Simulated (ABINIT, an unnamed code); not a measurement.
Two runs on P2Ru (Pnnm).

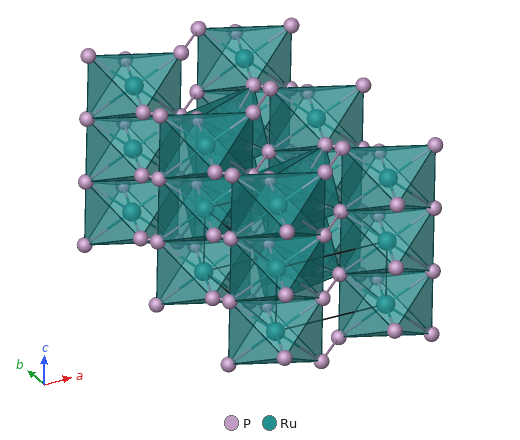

The structure (phosphorus pink, ruthenium teal). 1×2×2 cells are drawn. Some periodic images of atoms are drawn too.

It takes space group Pnnm (No. 58, orthorhombic). The conventional cell has a = 5.117 Å, b = 5.891 Å, c = 2.871 Å, α = 90.00°, β = 90.00°, γ = 90.00°. Nearest to P lie 1 P at 2.23 Å and 3 Ru at 2.35 to 2.37 Å. Nearest to Ru lie 6 P at 2.35 to 2.37 Å. Farther neighbours are not listed.

```
P Ru
1.0
     5.11690    0.00000    0.00000
     0.00000    5.89150    0.00000
     0.00000    0.00000    2.87090
P Ru
4 2
Direct
  0.16170 0.37270 0.00000
  0.83830 0.62730 0.00000
  0.66170 0.12730 0.50000
  0.33830 0.87270 0.50000
  0.00000 0.00000 0.00000
  0.50000 0.50000 0.50000
```

The cell and positions come from the Crystallography Open Database and are kept as given unless a step says otherwise.

The first (ABINIT, G0W0 on LDA, norm-conserving files, 4×2×4 mesh, 181 bands, screening to 176.9 eV, Godby-Needs plasmon pole) moved the gap on the mesh from 0.46 eV to 0.82 eV.

**Question.** What gap does the second give (unnamed code, G0W0 on LDA, norm-conserving files, 4×2×4 mesh, 181 bands, screening to 176.87 eV, Godby-Needs plasmon pole)?

0.84 eV, that is +0.01 eV from the first. The unnamed code solves the quasiparticle equation, where the first program linearises it; linearised, the unnamed code gives 0.839 eV. The starting gaps are 0.461 eV and 0.460 eV, so the corrections differ by +0.016 eV. No run here separates the causes.

In the G0W0 run levels were corrected at 3 k points alone, so a gap called «on the mesh» is the least over those, and an edge elsewhere would be missed.

The 4×2×4 mesh is coarse for this cell (its supercell is 11 Å along the shortest edge). The RPA ε∞ on it, from the LDA start, is 13.42, 22.59 and 24.14; such meshes misread the long-range screening, most where the gap is narrow.

Wall times in the study that this comes from, which may hold more runs than are used here (LDA, P2Ru, 6 atoms), on shared hosts:

| program | run | k-mesh | cutoff | bands | empty bands | screening cutoff | frequencies | hardware | wall time |
| --- | --- | --- | --- | --- | --- | --- | --- | --- | --- |
| unnamed code | G0W0 | 4×2×4 | 1088.5 eV | – | 155 | 176.9 eV | plasmon pole | 16 threads of Arm Neoverse V2 | 21 s |

Each time is that of one step. Some steps read the files of earlier runs, which need not all be listed here.

[Paths, hosts, dates, memory and timing lines, banners, echoed tables and standing remarks are left out of the program output.]

[Logs are printed without paths, hosts, clocks, repeated set-up lines and the standing remarks that a program may print on its own settings, such as how far it seeks lower states.]

[Runs of the session that timed out or met a known fault of the program may be left out.]

[Hosts, paths, dates, database ids (printed as entryN), source tags and the programs' standing remarks are cut or masked in the printed files.]

[G0W0 gaps are taken among the corrected bands and points alone; a level outside them can change the order at an edge.]

[Where the unnamed code stands beside ABINIT at settings called matched, ABINIT's density can come from a denser mesh and the files from another edition; pairs whose starting gaps differed by over 0.03 eV were left out, so agreement reads better than it is.]
